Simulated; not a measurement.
# Simulated XPS, UPS and emission spectra of NiSb

What would valence photoemission of NiSb look like, and what sets its shape?

Method: DFT, PBE, plane-wave PAW, default files, scalar-relativistic, in the first sound run; inputs show where later runs differ.

The database entry behind the starting cell differs from later determinations by our own check (c about 0.3 % short), so it need not match the best structure at ambient conditions.

## (1) Starting point

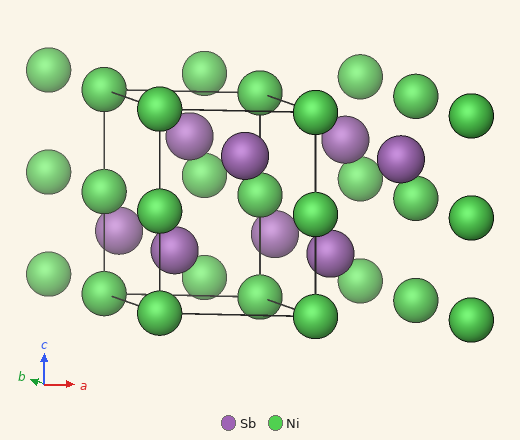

The starting structure, seen slightly off an axis (antimony purple, nickel green). 2×2×1 cells are drawn. Some periodic images of atoms are drawn too.

Coordinates:

```cif
data_structure
_symmetry_space_group_name_H-M 'P 1'
_symmetry_Int_Tables_number 1
_cell_length_a 3.9280
_cell_length_b 3.9280
_cell_length_c 5.1200
_cell_angle_alpha 90.000
_cell_angle_beta 90.000
_cell_angle_gamma 120.000
_cell_volume 68.41
loop_
_atom_site_label
_atom_site_type_symbol
_atom_site_fract_x
_atom_site_fract_y
_atom_site_fract_z
_atom_site_occupancy
Sb1 Sb 0.66667 0.33333 0.75000 1
Sb2 Sb 0.33333 0.66667 0.25000 1
Ni3 Ni 0.00000 0.00000 0.50000 1
Ni4 Ni 0.00000 0.00000 0.00000 1
```

## (2) Self-consistent run, DOS and bands

The base run gives the projected DOS, from which the spectra are built. The DOS is taken on a denser mesh than the density.

The input, input.yaml:

```yaml
crystal:
  lattice:
    - [3.928, 0.0, 0.0]
    - [-1.964, 3.4017477861, 0.0]
    - [0.0, 0.0, 5.12]
  atoms:
    - { symbol: Sb, position: [0.6666666667, 0.3333333333, 0.75] }
    - { symbol: Sb, position: [0.3333333333, 0.6666666667, 0.25] }
    - { symbol: Ni, position: [0.0, 0.0, 0.5], spin: 1.0 }
    - { symbol: Ni, position: [0.0, 0.0, 0.0], spin: 1.0 }
magnetization:
  spin_polarized: true
kpoints:
  mp_grid: { grid: [12, 12, 8] }
  band_path:
    path:
      - [[0.0, 0.0, 0.0], [0.5, 0.0, 0.0], [0.333333, 0.333333, 0.0], [0.0, 0.0, 0.0], [0.0, 0.0, 0.5], [0.5, 0.0, 0.5], [0.333333, 0.333333, 0.5], [0.0, 0.0, 0.5]]
      - [[0.5, 0.0, 0.5], [0.5, 0.0, 0.0]]
      - [[0.333333, 0.333333, 0.5], [0.333333, 0.333333, 0.0]]
    npoints: 10
scf:
  occupations: { method: fermi_dirac, width: 0.05 }
  n_extra_bands: 12
hamiltonian:
  xc: pbe
  pseudopotentials: { kind: paw }
output:
  forces: true
  stress: true
  dos:
    projected: true
    de: 0.05
    e_range: [-36, 12]
    nscf_kmesh: { grid: [18, 18, 12] }
  fatbands: true
```

Command:

```
> dft run input.yaml --threads 2 --pin off --max-ram 4096MiB --backend cpu --events-out ev --progress --plain --runs-dir out
```

Numbers of over 12 decimals in the logs are rounded to 6 here.

The program printed:

```text
scf.n_extra_bands = 12 over 33 filled bands (N_el = 66.0): the run solves 45 bands
Engine: dft, aarch64-unknown-linux-gnu
Pseudopotentials: kind: paw
Pseudopotential: Sb, paw, valence charge 15, recommended cutoff 420 eV (normal), Sb.paw
Pseudopotential: Ni, paw, valence charge 18, recommended cutoff 420 eV (normal), Ni.paw
Functional definition: PBE
  parameter kappa = 0.804
  parameter beta = 0.066725
  exchange = pbe_x(kappa = kappa, mu = beta*pi^2/3)
  correlation = pbe_c(beta = beta)
Crystal: 4 atoms, lattice volume = 68.414 Å³
Basis set: ecut = 420 eV, 1385 PW (Γ), exchange–correlation on 54×54×72 points (8 copies of the dense FFT grid, shifted against one another)
Bands: 45, of which v1, the nominal top of the filled ones, is band 33 counted from 1 (32 counted from 0)
Symmetry: 24 space group operations
Space group: P63/mmc (ITA 194), of the structure as read, at distance tolerance 4.1e-5 Å
Magnetic group: BNS 194.263 (UNI 1493), of the structure as read, at distance tolerance 4.1e-5 Å
k-points: 95 of 1152
Non-local potential: Sb, projectors of the file, l = 0: 2, l = 1: 2, l = 2: 2, l = 3: 2
Non-local potential: Ni, projectors of the file, l = 0: 3, l = 1: 2, l = 2: 3, l = 3: 1
PAW form: soft (Blöchl's): semilocal exchange-correlation on the pseudo side does not see the compensation charge
PAW one-centre angular grid: Sb, 590 points (default); XC on 64 Gauss nodes
PAW one-centre angular grid: Ni, 590 points (default); XC on 64 Gauss nodes
Initial density: superposition of atomic densities (chi_scale 0.1, normalization cell)
Starting moments: Σ|m| = 2 μB on 2 of 4 sites
Initial wavefunctions: pseudopotential atomic-orbital guess
Functional: x = pbe(κ = 0.804, μ = 0.219515), c = pbe(β = 0.066725)
iter 1 solved again at ethr=2.40e-3 eV; its pass at ethr=3.10e-3 eV (dr2=1.58e0 eV) is discarded
SCF iter   1: F=—  HF=-24645.794532 eV  |F-HF|=—  |Δ(HF+E_count)|=         —  Δρ=8.05e-2 (↑6.06e-2 ↓8.05e-2)  dr2=1.59e0  dr2_m=2.92e0  M=0.221 μB ∫|m|=0.318 μB  β_m=0.30  ethr=2.40e-3  ⟨swp⟩=2.4  Hψ=45110  notcnv=0
Mixer restart at iter 1: flushing history
preconditioner: auto → Kerker (q_TF=auto, 2.712 Å⁻¹)  [metal: Δε(μ)=0.003 eV  Ē_g=20.152 eV  σ=0.050 eV  W_gap=0.02  n_scr=22 (ndim 8)  ℏωp=31.7 eV  f_vac=0.000  D(μ)=2.27/eV (n_scr^D=20)]
spin=Collinear: Kerker preconditioning applied to the charge; magnetization (m = ρ↑ − ρ↓) channel mixes plain (no charge-response kernel on spin).
SCF iter   2: F=—  HF=-24647.222076 eV  |F-HF|=—  |Δ(HF+E_count)|=    1.43e0  Δρ=7.00e-2 (↑3.92e-2 ↓7.00e-2)  dr2=1.83e0  dr2_m=1.74e0  M=0.124 μB ∫|m|=0.213 μB  β_m=0.63  ethr=2.40e-3  ⟨swp⟩=2.0  Hψ=10758  notcnv=0  defer=10
SCF iter   3: F=—  HF=-24649.938533 eV  |F-HF|=—  |Δ(HF+E_count)|=    2.72e0  Δρ=3.43e-2 (↑3.18e-2 ↓3.43e-2)  dr2=1.23e0  dr2_m=1.78e-3  M=-0.005 μB ∫|m|=0.011 μB  β_m=0.52  ethr=2.40e-3  ⟨swp⟩=3.5  Hψ=18839  notcnv=0  defer=785
SCF iter   4: F=—  HF=-24649.509310 eV  |F-HF|=—  |Δ(HF+E_count)|=   4.29e-1  Δρ=1.28e-2 (↑1.28e-2 ↓7.66e-3)  dr2=4.60e-1  dr2_m=5.36e-3  M=-0.006 μB ∫|m|=0.007 μB  β_m=0.55  ethr=1.87e-3  ⟨swp⟩=2.2  Hψ=17263  notcnv=0  defer=932
SCF iter   5: F=—  HF=-24649.437940 eV  |F-HF|=—  |Δ(HF+E_count)|=   7.14e-2  Δρ=3.68e-3 (↑3.68e-3 ↓2.97e-3)  dr2=4.38e-2  dr2_m=1.30e-3  M=0.003 μB ∫|m|=0.009 μB  β_m=0.78  ethr=6.97e-4  ⟨swp⟩=2.0  Hψ=10360  notcnv=0  defer=935
SCF iter   6: F=—  HF=-24649.435732 eV  |F-HF|=—  |Δ(HF+E_count)|=   2.21e-3  Δρ=6.44e-3 (↑4.24e-3 ↓6.44e-3)  dr2=4.68e-2  dr2_m=8.66e-4  M=-0.004 μB ∫|m|=0.005 μB  β_m=0.78  ethr=6.64e-5  ⟨swp⟩=2.0  Hψ=12364  notcnv=0  defer=934
SCF iter   7: F=—  HF=-24649.438205 eV  |F-HF|=—  |Δ(HF+E_count)|=   2.47e-3  Δρ=6.45e-4 (↑5.39e-4 ↓6.45e-4)  dr2=6.33e-4  dr2_m=1.31e-4  M=-0.001 μB ∫|m|=0.002 μB  β_m=0.89  ethr=6.64e-5  ⟨swp⟩=2.0  Hψ=12262  notcnv=0  defer=930
SCF iter   8: F=—  HF=-24649.438297 eV  |F-HF|=—  |Δ(HF+E_count)|=   9.16e-5  Δρ=3.52e-4 (↑3.52e-4 ↓2.08e-4)  dr2=2.22e-4  dr2_m=5.74e-6  M=-0.000 μB ∫|m|=0.001 μB  β_m=0.94  ethr=9.59e-7  ⟨swp⟩=2.1  Hψ=11767  notcnv=0  defer=930
SCF iter   9: F=—  HF=-24649.438314 eV  |F-HF|=—  |Δ(HF+E_count)|=   1.74e-5  Δρ=1.85e-4 (↑1.43e-4 ↓1.85e-4)  dr2=6.39e-5  dr2_m=3.10e-7  M=-0.000 μB ∫|m|=0.000 μB  β_m=0.95  ethr=3.37e-7  ⟨swp⟩=2.0  Hψ=11320  notcnv=0  defer=930
SCF iter  10: F=—  HF=-24649.438316 eV  |F-HF|=—  |Δ(HF+E_count)|=   2.04e-6  Δρ=3.57e-5 (↑3.20e-5 ↓3.57e-5)  dr2=2.84e-6  dr2_m=4.95e-9  M=-0.000 μB ∫|m|=0.000 μB  β_m=0.98  ethr=9.69e-8  ⟨swp⟩=2.4  Hψ=10572  notcnv=0  defer=930
SCF iter  11: F=—  HF=-24649.438317 eV  |F-HF|=—  |Δ(HF+E_count)|=   3.65e-7  Δρ=5.86e-6 (↑5.86e-6 ↓5.34e-6)  dr2=8.50e-8  dr2_m=1.16e-10  M=-0.000 μB ∫|m|=0.000 μB  β_m=0.99  ethr=4.30e-9  ⟨swp⟩=2.0  Hψ=11254  notcnv=0  defer=930
SCF iter  12: F=-24649.438317 eV  HF=-24649.438317 eV  |F-HF|=2.63e-8  |Δ(HF+E_count)|=   1.16e-8  Δρ=3.85e-6 (↑3.85e-6 ↓3.67e-6)  dr2=2.77e-8  dr2_m=6.64e-12  M=-0.000 μB ∫|m|=0.000 μB  ethr=1.29e-10  ⟨swp⟩=8.8  Hψ=40691  notcnv=0
SCF 1 converged in 12 iterations: F = -24649.438317 eV  dr2 = 2.77e-8
  greatest PAW one-centre occupation: 1.001 electrons in one spin orbital (limit 2), on the Ni atom at site 3 (counted from 0), in its partial waves of l = 1
WARN: the starting moments were not kept: the SCF closed with an absolute magnetisation of 1.8e-6 μB, where they sum to 2 μB in size (2 sites). That is at most 0.1 of that sum. Measured as dr2_m measures the in/out step, that magnetisation stands 2.4e-12 eV from none, at or under the dr2_threshold of 1.0e-7 eV: it is no larger than a step whose dr2_m would equal this threshold. The system may hold no moment; this SCF [...]
NSCF: frozen V_eff on 93 k-points
NSCF: frozen V_eff on 259 k-points
SCF converged after 12 iterations
Magnetization: -0.0000 μB (33.0000 up, 33.0000 down)
Absolute magnetization: 0.0000 μB (∫|ρ↑−ρ↓|, with the PAW one-centre terms)
Spin contamination: 0.0000 ħ² per cell (⟨S²⟩ above its minimum at these occupations)
Per-site moments (μB) at R_I (Å): [(8.222765821163334e-8, 1.074201), (8.222765836416971e-8, 1.074201), (-5.699342936602457e-7, 1.056), (-5.699342934990212e-7, 1.056)]
Free energy (F): -24649.438317 eV
Harris-Foulkes:  -24649.438317 eV  (|F-HF|=2.63e-8)
Internal energy: -24649.423709 eV  (E = F + TS)
E sigma→0 (E₀):  -24649.431013 eV
Entropy (-TS):   -0.014607 eV (-3.652 meV/atom)
Fermi energy:    15.339588 eV
--- Per-component energies (eV) ---
  E_band       = -861.517335
  E_kinetic    = 988.363362
  E_local      = -11074.206124  (includes V_loc(G=0)·N_el)
  E_nonlocal   = 2007.559784
  E_hartree    = 4846.901703
  E_xc         = -448.581581
  E_vxc        = -414.334157  (∫ρ·V_xc dr)
  E_paw        = -12423.052397  (= ΣΔE_a)
  E_vpaw       = -2062.684234  (= ΣTr[D̂ρ^β])
  E_aug_tail   = 0.000955  (compensation charges beyond the density's cutoff)
  E_ewald      = -8546.409412
  E_smearing   = -0.014607  (= −TS)
  E_closure    = -0.000000  (closes the sum)
  Σ components = -24649.438317   (vs F -24649.438317, Δ=0.00e0)
--- Forces (eV/Å), atoms counted from 1 ---
  atom   1  Sb     0.00000000     0.00000000     0.00000000
  atom   2  Sb    -0.00000000    -0.00000000    -0.00000000
  atom   3  Ni     0.00000000    -0.00000000     0.00000000
  atom   4  Ni     0.00000000    -0.00000000    -0.00000000
  max |Σ_I F_I| component: 4.63e-18 eV/Å
--- Stress (GPa, compression-positive) ---
        4.028820      -0.000000       0.000000
       -0.000000       4.028820       0.000000
        0.000000       0.000000       3.383139
  P = ⅓ Tr σ = 3.8136 GPa (38.136 kbar)
--- Band table (eV; the first three rows and the last of 190) ---
  k-point 0 ↑: bands = [... 29 lower, 13.9907, 15.3040, 15.8921, 15.8921, 17.8200, 17.8200, 18.4606, 19.3600, ... 8 higher]
  k-point 1 ↑: bands = [... 29 lower, 13.8819, 15.2221, 16.0782, 16.0782, 17.8124, 17.8124, 18.6184, 18.8760, ... 8 higher]
  k-point 2 ↑: bands = [... 29 lower, 13.6637, 15.0545, 16.5079, 16.5079, 17.7746, 17.7746, 17.8421, 19.0638, ... 8 higher]
  k-point 94 ↓: bands = [... 29 lower, 13.3111, 13.9130, 13.9130, 14.0364, 14.0364, 19.5952, 19.5952, 22.6977, ... 8 higher]
```

Run time: 66 s. Hardware: 2 threads of Arm Neoverse V1, shared host; peak memory 0.86 GiB; 2.2 min of CPU time.

In the SCF lines HF is the Harris–Foulkes energy and dr2 the Hartree energy of the density residual, in eV; the loop may stop once dr2 is under the threshold and the program's other checks hold. Hψ counts applications of the Hamiltonian.

This step gave:

```yaml
free_energy: -24649.4383 eV
energy_at_zero_smearing: -24649.4310 eV
smearing_term_ts: 0.01461 eV
fermi_energy: 15.34 eV
symmetry_operations: 24
pressure: 3.814 GPa
zero_of_energy: Fermi level
share_of_occupied_states_in_no_projected_shell: 0.0095 of the occupied states in the window
dos_at_the_fermi_level: 1.926 states/eV/cell
```

Electronic bands along the path, in eV, zero at the Fermi level; # counts the bands kept:

| point | up #13 | up #14 | up #15 | up #16 | down #13 | down #14 | down #15 | down #16 |
| --- | --- | --- | --- | --- | --- | --- | --- | --- |
| Γ | -0.02 | 0.57 | 0.57 | 2.50 | -0.02 | 0.57 | 0.57 | 2.50 |
| M | -1.60 | -1.40 | -1.32 | -0.35 | -1.60 | -1.40 | -1.32 | -0.35 |
| K | -1.36 | -1.36 | -0.61 | -0.61 | -1.36 | -1.36 | -0.61 | -0.61 |
| Γ | -0.02 | 0.57 | 0.57 | 2.50 | -0.02 | 0.57 | 0.57 | 2.50 |
| A | 0.25 | 0.25 | 2.08 | 2.08 | 0.25 | 0.25 | 2.08 | 2.08 |
| L | -1.82 | -1.82 | 0.19 | 0.19 | -1.82 | -1.82 | 0.19 | 0.19 |
| H | -1.41 | -1.41 | -1.29 | -1.29 | -1.41 | -1.41 | -1.29 | -1.29 |
| A | 0.25 | 0.25 | 2.08 | 2.08 | 0.25 | 0.25 | 2.08 | 2.08 |
| jump to L | -1.82 | -1.82 | 0.19 | 0.19 | -1.82 | -1.82 | 0.19 | 0.19 |
| M | -1.60 | -1.40 | -1.32 | -0.35 | -1.60 | -1.40 | -1.32 | -0.35 |
| jump to H | -1.41 | -1.41 | -1.29 | -1.29 | -1.41 | -1.41 | -1.29 | -1.29 |
| K | -1.36 | -1.36 | -0.61 | -0.61 | -1.36 | -1.36 | -0.61 | -0.61 |

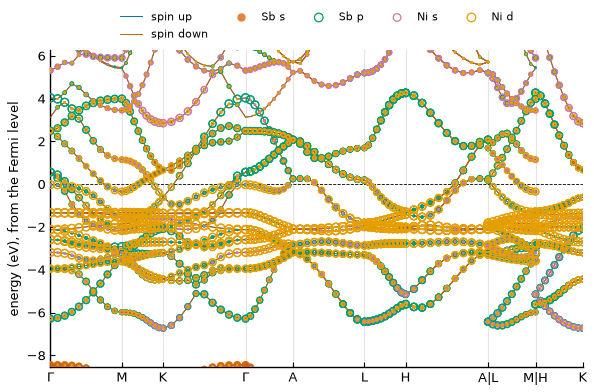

Electronic bands along the path; the two colours are the two spins; dots are coloured as in the legend, and their area grows with the weight.

The DOS has structure finer than the step of the table below, so its rows give means over 2.5 eV, whole bins alone (the curve runs from -30.8 to 9.62 eV). Peaks (eV: height): total -29.27: 118, -1.98: 16.7; Ni 3d -2.77: 7.28, -1.98: 15.9, -1.38: 10.1; Sb 5p -5.38: 1.41, -3.48: 2.04, -2.98: 2.26, 2.62: 1.12; Sb 5s -9.57: 2.39; Ni 4s -6.17: 0.313, -3.48: 0.244, -1.98: 0.188, 5.22: 0.747.

* holds the states left over by the projection beside any projected weight of its own. The DOS by E, zero at the Fermi level; means over each step; values in states/eV/cell:

| E (eV) | total | Ni 3d | Sb 5p | Sb 5s | Ni 4s | Ni 4p* | Sb 4d |
| --- | --- | --- | --- | --- | --- | --- | --- |
| -15.0 | 0 | 0 | 0 | 0 | 0 | 0 | 0 |
| -12.5 | 0.326 | 0.00141 | 0.0373 | 0.186 | 0.0999 | 7.4e-4 | 0 |
| -10.0 | 1.23 | 0.0617 | 0.127 | 0.925 | 0.106 | 0.00806 | 5.8e-4 |
| -7.5 | 0.167 | 0.0120 | 0.0805 | 0.0465 | 0.0264 | 0.00163 | 1.2e-4 |
| -5.0 | 1.95 | 0.535 | 1.11 | 0.110 | 0.175 | 0.0234 | 0.00159 |
| -2.5 | 6.94 | 5.64 | 1.01 | 0.0521 | 0.0987 | 0.133 | 0.00394 |
| 0.0 | 2.27 | 1.28 | 0.735 | 0.136 | 0.0496 | 0.0749 | 9.6e-4 |
| 2.5 | 1.53 | 0.305 | 0.936 | 0.0601 | 0.105 | 0.120 | 6.0e-4 |
| 5.0 | 1.73 | 0.0758 | 0.405 | 0.0422 | 0.510 | 0.697 | 7.9e-4 |
| 7.5 | 2.10 | 0.0334 | 0.161 | 0.0204 | 0.157 | 1.73 | 2.2e-4 |

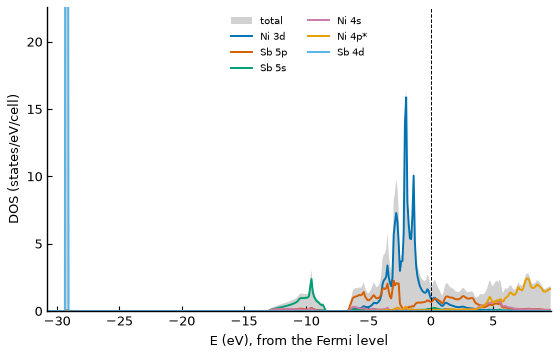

DOS, plotted against E. The peaks of deep states run off the scale.

Simulated valence spectra by photon energy, shown to 13 eV, since a deeper line would dwarf them at some energies; the 100 % can be that line's tail at the edge; this run's widths, added to any smearing of the DOS itself: Gaussian 0.1 eV, Lorentzian 0.05 eV plus 0.08 an eV of depth. The intensity by binding energy, zero at the Fermi level; values in % of the maximum within 13 eV:

| binding energy (eV) | 21.2 eV | 40.8 eV | 100 eV | 1486.7 eV | 5414.7 eV |
| --- | --- | --- | --- | --- | --- |
| 0 | 13.1 | 7.67 | 7.39 | 11.2 | 25.7 |
| 2 | 96.9 | 96.7 | 96.7 | 96.8 | 73.4 |
| 4 | 32.9 | 15.0 | 14.0 | 24.0 | 63.0 |
| 6 | 16.2 | 3.19 | 2.46 | 11.2 | 48.2 |
| 8 | 1.25 | 0.509 | 0.519 | 3.26 | 14.8 |
| 10 | 2.95 | 1.28 | 1.21 | 12.2 | 76.2 |
| 12 | - | 0.396 | 0.410 | 5.65 | 30.1 |

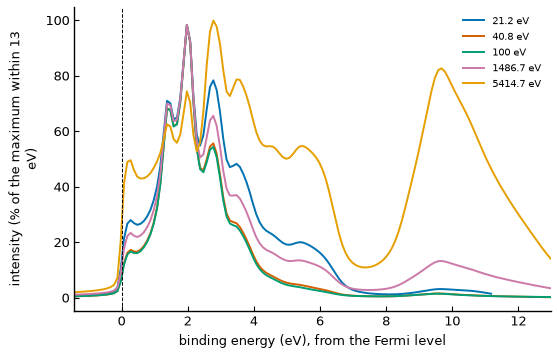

Intensity against binding energy.

Maxima picked by a test of local sharpness, so broad peaks and shoulders can be missing; peaks within 0.45 eV of a curve's cut are left out. Valence peaks, by row:

| photon energy (eV) | binding energy (eV) | height (% of the maximum within 13 eV) | main shell | its share (%) |
| --- | --- | --- | --- | --- |
| 21.2 | 5.4 | 20.06 | Sb 5p | 83.18 |
| 21.2 | 3.45 | 48.29 | Sb 5p | 50.11 |
| 21.2 | 2.75 | 78.55 | Ni 3d | 64.75 |
| 21.2 | 2 | 100 | Ni 3d | 93.57 |
| 21.2 | 1.4 | 72.73 | Ni 3d | 90.19 |
| 21.2 | 0.25 | 28.08 | Ni 3d | 54.75 |
| 40.8 | 2.75 | 55.97 | Ni 3d | 96.63 |
| 40.8 | 2 | 100 | Ni 3d | 99.51 |
| 40.8 | 1.4 | 70.3 | Ni 3d | 99.23 |
| 40.8 | 0.25 | 17.27 | Ni 3d | 94.69 |
| 100 | 29.25 | 19.4 | Sb 4d | 99.83 |
| 100 | 2.75 | 54.71 | Ni 3d | 99.16 |
| 100 | 2 | 100 | Ni 3d | 99.8 |
| 100 | 1.4 | 70.16 | Ni 3d | 99.71 |
| 100 | 0.25 | 16.68 | Ni 3d | 98.36 |
| 1487 | 29.25 | 320.4 | Sb 4d | 99.98 |
| 1487 | 9.65 | 13.27 | Sb 5s | 73.96 |
| 1487 | 3.45 | 37.1 | Ni 3d | 65.46 |
| 1487 | 2.75 | 65.85 | Ni 3d | 78.58 |
| 1487 | 2 | 100 | Ni 3d | 95.2 |
| 1487 | 1.4 | 71.9 | Ni 3d | 92.82 |
| 1487 | 0.25 | 23.44 | Ni 3d | 66.74 |
| 5415 | 29.25 | 535 | Sb 4d | 99.95 |
| 5415 | 9.65 | 82.77 | Sb 5s | 88.23 |
| 5415 | 5.45 | 54.79 | Sb 5p | 67.43 |
| 5415 | 3.5 | 79.07 | Sb 5p | 68.58 |
| 5415 | 2.8 | 100 | Sb 5p | 60.86 |
| 5415 | 2 | 75.34 | Ni 3d | 71.11 |
| 5415 | 1.4 | 63.46 | Ni 3d | 59.18 |
| 5415 | 0.25 | 50.1 | Sb 5p | 55.13 |

The intensity, Ni L-alpha has structure finer than the step of the table below, so its rows give means over 2 eV, whole bins alone (the curve runs from -30.8 to 1.43 eV). Peaks (eV: height): -2.0: 99.8.

Shapes are the site's partial DOS without matrix elements, which overweights lines from ligand s bands. Table of intensity, Ni L-alpha by emission energy less the core level's binding energy, zero at the Fermi level; means over each step:

| emission energy less the core level's binding energy (eV) | intensity, Ni L-alpha (% of the unpolarised maximum) |
| --- | --- |
| -28 | 0.0622 |
| -26 | 0.0589 |
| -24 | 0.0670 |
| -22 | 0.0805 |
| -20 | 0.100 |
| -18 | 0.129 |
| -16 | 0.174 |
| -14 | 0.253 |
| -12 | 0.465 |
| -10 | 1.23 |
| -8 | 1.45 |
| -6 | 4.88 |
| -4 | 27.2 |
| -2 | 79.3 |
| 0 | 18.9 |

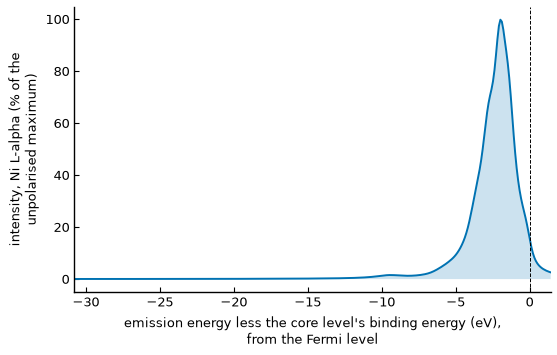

Intensity, Ni L-alpha against emission energy less the core level's binding energy.

Window up to 9.6 eV. Shell moments, by row:

| element | shell | occupied states an atom | centre of occupied part (eV) | rms width of occupied part (eV) | centre up to the window's top (eV) | rms width up to the window's top (eV) |
| --- | --- | --- | --- | --- | --- | --- |
| Sb | 5s | 1.718 | -9.104 | 2.798 | -7.543 | 4.866 |
| Sb | 5p | 3.375 | -4.058 | 2.431 | -1.044 | 4.256 |
| Sb | 4d | 9.997 | -29.21 | 0.7531 | -29.21 | 0.9189 |
| Ni | 4s | 0.6657 | -7.055 | 4.131 | 0.4172 | 6.664 |
| Ni | 4p* | 0.2521 | -2.751 | 2.113 | 6.535 | 2.993 |
| Ni | 3d | 8.985 | -2.308 | 1.369 | -1.893 | 1.923 |

Recipe: projected DOS times atomic cross section and asymmetry factor (linear light, 54.7° from the polarisation), occupied states only, Fermi edge at 77 K, a Lorentzian width of 0.05 eV growing by 0.08 eV per eV of binding energy, and a resolution of 0.1 eV. Curves are cut 10 eV under the photon energy, above any shell that the free atom's threshold puts out of reach, or at the lower edge of the window: 11.2 eV at 21.2 eV, 28.2 eV at 40.8 eV, 30.8 eV at 100 eV, 30.8 eV at 1486.7 eV and 30.8 eV at 5414.7 eV. A star in tables and legends marks shells that hold the states left over by the projection (0.9 % of the filled ones), a stand-in for orbitals that the files don't project on. Matrix elements of the solid and inelastic losses aren't modelled, nor non-dipole terms, which matter above 3 keV.

Share of each shell in the spectrum's area (%), by photon energy:

| shell | 21.2 eV | 40.8 eV | 100 eV | 1486.7 eV | 5414.7 eV |
| --- | --- | --- | --- | --- | --- |
| Sb 5s | 0.3 | 0.9 | 0.6 | 2.5 | 10.3 |
| Sb 5p | 38.9 | 3.8 | 0.5 | 3.4 | 9.6 |
| Sb 4d | 0.0 | 0.0 | 27.2 | 81.3 | 74.7 |
| Ni 3d | 60.3 | 94.9 | 71.4 | 12.3 | 3.8 |

Cross sections used, in Mb an electron:

| shell | 21.2 eV | 40.8 eV | 100 eV | 1486.7 eV | 5414.7 eV |
| --- | --- | --- | --- | --- | --- |
| Sb 5s | 0.016 | 0.051 | 0.037 | 7.3e-4 | 6.4e-5 |
| Sb 5p | 0.97 | 0.11 | 0.016 | 5.0e-4 | 3.0e-5 |
| Sb 4d | - | - | 0.29 | 0.0043 | 8.5e-5 |
| Ni 3d | 0.56 | 1.1 | 0.81 | 6.8e-4 | 4.5e-6 |

At this lattice the functional leaves a pressure of 3.8 GPa, which widens the bands against the functional's own equilibrium. The starting moments died away, so the state found is non-magnetic. At the Fermi level the DOS is 1.93 states/eV a cell, and on the broadened curves Ni 3d holds 50 % of the total there.

[end of part 1 of 4]

[Logs are printed without paths, hosts, clocks, repeated set-up lines and the standing remarks that a program may print on its own settings, such as how far it seeks lower states.]

[Hosts, paths, dates, database ids (printed as entryN), source tags and the programs' standing remarks are cut or masked in the printed files.]

[Maps of the electrostatic potential energy from the program leave out the sawtooth potential of an applied field or a dipole correction, so their vacuum need not be flat; work functions include it.]

[Peak lists hold at most the 14 tallest peaks of each spectrum; further lines can be left out.]
